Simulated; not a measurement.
**Geometry relaxation of CH5AlBO (charge +1) (part 1 of 2)**

CH5AlBO, charge +1, computed with RKS PBE-D4/def2-SVP.

Figures and captions count atoms from 1; the log counts them from 0 in places.

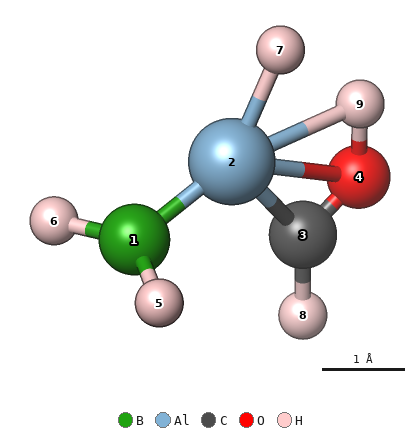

Fig. 1: The input geometry (ball-and-stick view, seen at a tilt; atoms are numbered from 1 in the order of the input). Sticks mark near contacts.

**Input**
```yaml
crystal:
  periodic: [false, false, false]
  atoms:
    - {symbol: B, position_ang: [-0.238072, 1.578240, 0.295488]}
    - {symbol: Al, position_ang: [-0.074364, 0.292503, -0.587841]}
    - {symbol: C, position_ang: [0.200131, -1.048840, 0.636596]}
    - {symbol: O, position_ang: [0.274796, -1.743831, -0.058788]}
    - {symbol: H, position_ang: [0.809555, 2.122029, 0.488405]}
    - {symbol: H, position_ang: [-1.379100, 1.765535, 0.609432]}
    - {symbol: H, position_ang: [-0.080812, -0.127214, -2.071426]}
    - {symbol: H, position_ang: [0.297000, -1.293347, 1.788685]}
    - {symbol: H, position_ang: [0.190866, -1.545075, -1.100551]}
basis:
  gaussian: {orbitals: def2-SVP}
total_charge: 1
hamiltonian: {xc: pbe, dispersion: d4}
relax: {f_tol: 0.03, max_steps: 250}
```

Launched with:
```bash
dft run in.yaml --threads 2 --pin off --events-out ev --progress --plain --max-ram 4352MiB
```

**Output**
```
Functional definition: PBE
  name "PBE"
  cite "Perdew, Burke & Ernzerhof, Phys. Rev. Lett. 77, 3865 (1996) doi:10.1103/PhysRevLett.77.3865"
  parent pbe
  parameter kappa = 0.804
  parameter beta = 0.06672455060314922
  exchange = pbe_x(kappa = kappa, mu = beta*pi^2/3)
  correlation = pbe_c(beta = beta)
938 factors; their error is unknown
mean field evaluation 1: about -10389.6301 eV, gradient 7.9e1 eV
mean field evaluation 2: about -10364.1200 eV, gradient 1.3e2 eV
mean field evaluation 4: about -10402.0126 eV, gradient 2.4e1 eV
mean field evaluation 8: about -10404.1222 eV, gradient 2.5e-1 eV
mean field evaluation 16: about -10404.0804 eV, gradient 6.3e-4 eV
mean field -10404.08042330 eV, -382.3429034173 hartree, gradient 1.9e-5 eV, S^2 0.000000; 1 other end points of the search recorded, 0 dependent functions left out
the calculation of the forces begins
reference -10404.08046082 eV, -382.3429047960 hartree; 18, 18 occupied and 67, 67 virtual orbitals, 938 factors
relax step   1: F+E_penalty+E_count = -10404.21290330 eV  Δ(F+E_penalty+E_count) = +0.000e0 eV  max|allowed force component| = 3.654e1 eV/Å  Δτ_max = 0.0000 Å  (42 SCF iters, accepted)
these checks for a lower state are left out or cut short: starts, cluster_reference, orbital_swaps, neighbouring_geometries, increment
938 factors; their error is unknown
mean field -10411.77807519 eV, -382.6257869064 hartree, gradient 1.6e-5 eV, S^2 0.000000; 0 other end points of the search recorded, 0 dependent functions left out
[... from here on the field's lines of each further geometry are left out, up to the last ...]
relax step   2: F+E_penalty+E_count = -10411.90636915 eV  Δ(F+E_penalty+E_count) = -7.693e0 eV  max|allowed force component| = 6.390e0 eV/Å  Δτ_max = 0.1922 Å  (34 SCF iters, accepted)
relax step   3: F+E_penalty+E_count = -10413.74528305 eV  Δ(F+E_penalty+E_count) = -1.839e0 eV  max|allowed force component| = 2.136e0 eV/Å  Δτ_max = 0.1949 Å  (36 SCF iters, accepted)
relax step   4: F+E_penalty+E_count = -10414.52198551 eV  Δ(F+E_penalty+E_count) = -7.767e-1 eV  max|allowed force component| = 1.227e0 eV/Å  Δτ_max = 0.1950 Å  (35 SCF iters, accepted)
relax step   5: F+E_penalty+E_count = -10414.71198759 eV  Δ(F+E_penalty+E_count) = -1.900e-1 eV  max|allowed force component| = 9.740e-1 eV/Å  Δτ_max = 0.1908 Å  (27 SCF iters, accepted)
relax step   6: F+E_penalty+E_count = -10414.74871446 eV  Δ(F+E_penalty+E_count) = -3.673e-2 eV  max|allowed force component| = 7.702e-1 eV/Å  Δτ_max = 0.1957 Å  (34 SCF iters, accepted)
relax step   7: F+E_penalty+E_count = -10414.81947623 eV  Δ(F+E_penalty+E_count) = -7.076e-2 eV  max|allowed force component| = 5.038e-1 eV/Å  Δτ_max = 0.1718 Å  (27 SCF iters, accepted)
relax step   8: F+E_penalty+E_count = -10414.83210742 eV  Δ(F+E_penalty+E_count) = -1.263e-2 eV  max|allowed force component| = 4.151e-1 eV/Å  Δτ_max = 0.0369 Å  (28 SCF iters, accepted)
relax step   9: F+E_penalty+E_count = -10414.83329787 eV  Δ(F+E_penalty+E_count) = -1.190e-3 eV  max|allowed force component| = 3.178e-1 eV/Å  Δτ_max = 0.0245 Å  (30 SCF iters, accepted)
relax step  10: F+E_penalty+E_count = -10414.83741795 eV  Δ(F+E_penalty+E_count) = -4.120e-3 eV  max|allowed force component| = 1.428e-1 eV/Å  Δτ_max = 0.0439 Å  (29 SCF iters, accepted)
relax step  11: F+E_penalty+E_count = -10414.83983681 eV  Δ(F+E_penalty+E_count) = -2.419e-3 eV  max|allowed force component| = 6.033e-2 eV/Å  Δτ_max = 0.0252 Å  (30 SCF iters, accepted)
relax step  12: F+E_penalty+E_count = -10414.84068504 eV  Δ(F+E_penalty+E_count) = -8.482e-4 eV  max|allowed force component| = 1.168e-1 eV/Å  Δτ_max = 0.0276 Å  (29 SCF iters, accepted)
relax step  13: F+E_penalty+E_count = -10414.84097544 eV  Δ(F+E_penalty+E_count) = -2.904e-4 eV  max|allowed force component| = 1.820e-1 eV/Å  Δτ_max = 0.0213 Å  (30 SCF iters, accepted)
relax step  14: F+E_penalty+E_count = -10414.84197390 eV  Δ(F+E_penalty+E_count) = -9.985e-4 eV  max|allowed force component| = 6.615e-2 eV/Å  Δτ_max = 0.0378 Å  (29 SCF iters, accepted)
relax step  15: F+E_penalty+E_count = -10414.84235964 eV  Δ(F+E_penalty+E_count) = -3.857e-4 eV  max|allowed force component| = 7.865e-2 eV/Å  Δτ_max = 0.0306 Å  (30 SCF iters, accepted)
relax step  16: F+E_penalty+E_count = -10414.84258718 eV  Δ(F+E_penalty+E_count) = -2.275e-4 eV  max|allowed force component| = 5.980e-2 eV/Å  Δτ_max = 0.0122 Å  (29 SCF iters, accepted)
the calculation of the forces begins
reference -10414.73117966 eV, -382.7343114942 hartree; 18, 18 occupied and 67, 67 virtual orbitals, 938 factors
relax step  17: F+E_penalty+E_count = -10414.84268238 eV  Δ(F+E_penalty+E_count) = -9.520e-5 eV  max|allowed force component| = 2.664e-2 eV/Å  Δτ_max = 0.0045 Å  (31 SCF iters, accepted)
```

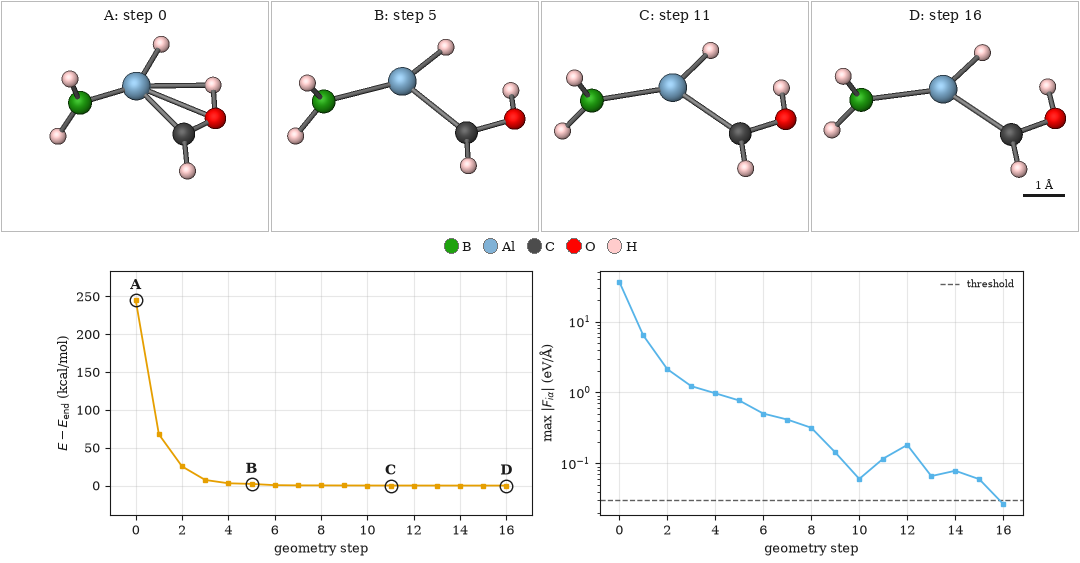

Fig. 2: Frames of the relaxation (ball-and-stick view, seen at a tilt) above the curves, on which the letters mark them (the first geometry is step 0 here and step 1 in the log).

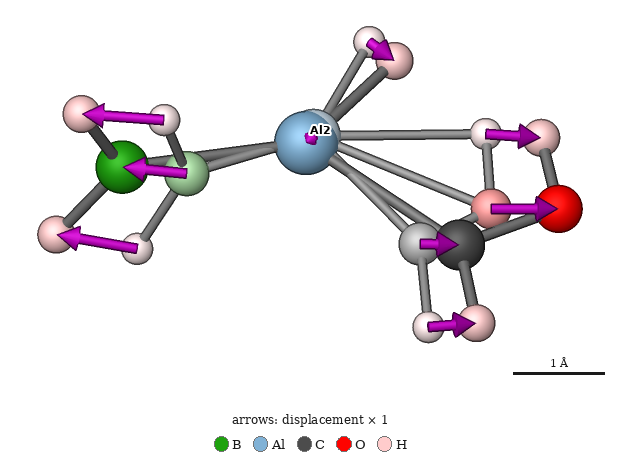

Fig. 3: Start (faint) and end (solid) with the displacements as pink arrows, at true length (ball-and-stick view, seen at a tilt). The two geometries are laid on each other by the best rigid fit. After 16 geometry steps the energy has fallen by 245.1 kcal/mol. The largest force component goes from 37 to 0.027 eV/Å. The largest moves after the best rigid fit, 0.91 Å, are those of H5 and H6. Largest moves by element: H 0.91 Å, O 0.75 Å, B 0.72 Å, C 0.44 Å, Al 0.14 Å. Distances before and after: Al2–O4 2.133 → 2.870 Å, Al2–H9 1.926 → 2.635 Å, B1–Al2 1.568 → 2.119 Å, C3–O4 0.986 → 1.272 Å. Bonds break: Al2–O4 (2.13 → 2.87 Å). Among the angles that change: C3–Al2–H7 116.3° → 89.2°, B1–Al2–C3 103.8° → 127.8°, Al2–C3–O4 93.2° → 113.2°. (Atoms are counted from 1 in the order of the input.)

```
938 factors; their error is unknown
mean field -10414.73114111 eV, -382.7343100773 hartree, gradient 1.0e-5 eV, S^2 0.000000; 1 other end points of the search recorded, 0 dependent functions left out
the calculation of the forces begins
reference -10414.73117966 eV, -382.7343114941 hartree; 18, 18 occupied and 67, 67 virtual orbitals, 938 factors
Total energy: -10414.84272094 eV, -382.7384105605 hartree
Atom 0 at    -0.341388     2.274222     0.426783 Å, force    -0.004425     0.003800     0.004667 eV/Å
Atom 1 at    -0.078729     0.367943    -0.461572 Å, force     0.002144    -0.005547     0.001267 eV/Å
Atom 2 at     0.261925    -1.482820     0.514211 Å, force     0.006824    -0.017202    -0.017337 eV/Å
Atom 3 at     0.376390    -2.460270    -0.292401 Å, force    -0.002774     0.026640     0.005812 eV/Å
Atom 4 at     0.613015     2.993582     0.637884 Å, force    -0.003240    -0.004811    -0.002567 eV/Å
Atom 5 at    -1.450972     2.657944     0.734840 Å, force     0.005989    -0.000392    -0.001647 eV/Å
Atom 6 at    -0.026673    -0.398169    -1.885551 Å, force    -0.000604     0.000031    -0.005985 eV/Å
Atom 7 at     0.370272    -1.828545     1.568523 Å, force    -0.003039    -0.002900    -0.000561 eV/Å
Atom 8 at     0.276160    -2.123887    -1.242716 Å, force    -0.000876     0.000381     0.016350 eV/Å
Dipole moment:     0.025601    -0.137479     0.067037 e Å
```

**Trajectory as extended XYZ (Å, eV, eV/Å), 17 frames, from step=1 to step=17**
```
9
Properties=species:S:1:pos:R:3:forces:R:3 step=1 energy=-10404.21290
B    -0.2381    1.5782    0.2955   -1.7747  12.7092   6.9967
Al   -0.0744    0.2925   -0.5878    0.4626  -5.9656 -10.2635
C     0.2001   -1.0488    0.6366   -3.0735  30.9118  35.2204
O     0.2748   -1.7438   -0.0588    4.1592 -36.5448 -31.6241
H     0.8096    2.1220    0.4884    0.0884   0.5028   1.1616
H    -1.3791    1.7655    0.6094   -0.0642   0.4644   1.1521
H    -0.0808   -0.1272   -2.0714    0.2631  -1.8314  -0.6807
H     0.2970   -1.2933    1.7887   -0.0561  -0.0367  -1.1457
H     0.1909   -1.5451   -1.1006   -0.0047  -0.2097  -0.8168
9
Properties=species:S:1:pos:R:3:forces:R:3 step=2 energy=-10411.90637
B    -0.2702    1.7587    0.2590   -0.8954   6.3895   3.5356
Al   -0.0821    0.3199   -0.6484    0.2109  -2.9003  -5.4939
C     0.1992   -1.0100    0.7070    0.0115   0.5437   1.3387
O     0.2936   -1.9023   -0.1660    0.5858  -3.9169  -0.2607
H     0.8062    2.1959    0.6089   -0.2790   0.4674   0.6648
H    -1.3863    1.8389    0.7291    0.2032   0.5519   0.6365
H    -0.0579   -0.2805   -2.1099    0.1707  -1.0740  -0.0983
H     0.2950   -1.2732    1.8122    0.0074  -0.3852  -0.9491
H     0.2025   -1.6474   -1.1917   -0.0152   0.3240   0.6265
9
Properties=species:S:1:pos:R:3:forces:R:3 step=3 energy=-10413.74528
B    -0.3007    1.9399    0.2657   -0.2378   1.8324   1.6053
Al   -0.0918    0.3593   -0.7420   -0.0472  -0.1913  -2.1363
C     0.2092   -1.0581    0.6473    0.0083  -0.3851  -0.9147
O     0.3096   -2.0333   -0.1708    0.2673  -1.5592   0.4794
H     0.7561    2.3391    0.7306   -0.3148   0.4060   0.1417
H    -1.3729    1.9930    0.8476    0.1883   0.4938   0.1188
H    -0.0275   -0.4677   -2.1293    0.0940  -0.4569   0.3189
H     0.2991   -1.3268    1.7272    0.0216  -0.1724  -0.2042
H     0.2190   -1.7454   -1.1764    0.0203   0.0326   0.5911
9
Properties=species:S:1:pos:R:3:forces:R:3 step=4 energy=-10414.52199
B    -0.3135    2.0416    0.3626   -0.0340   0.5244   0.5738
Al   -0.1042    0.4358   -0.8303    0.0067  -0.3064  -0.5363
C     0.2089   -1.1218    0.5332    0.1597  -1.2272  -0.9277
O     0.3378   -2.2010   -0.1700   -0.1089   0.7668   0.4052
H     0.7190    2.5138    0.8064   -0.2051   0.2152   0.0093
H    -1.3869    2.1721    0.9236    0.1130   0.2636  -0.0163
H    -0.0017   -0.5936   -2.0899   -0.0014   0.0674   0.1602
H     0.2989   -1.3321    1.6247   -0.0078   0.0072  -0.0605
H     0.2415   -1.9147   -1.1603    0.0778  -0.3110   0.3924
```

Time and hardware: the run behind this (9 atoms in its input) took 45 s of wall time on 2 threads of Intel Xeon Platinum 8259CL. The host was shared, and the program was a development build.
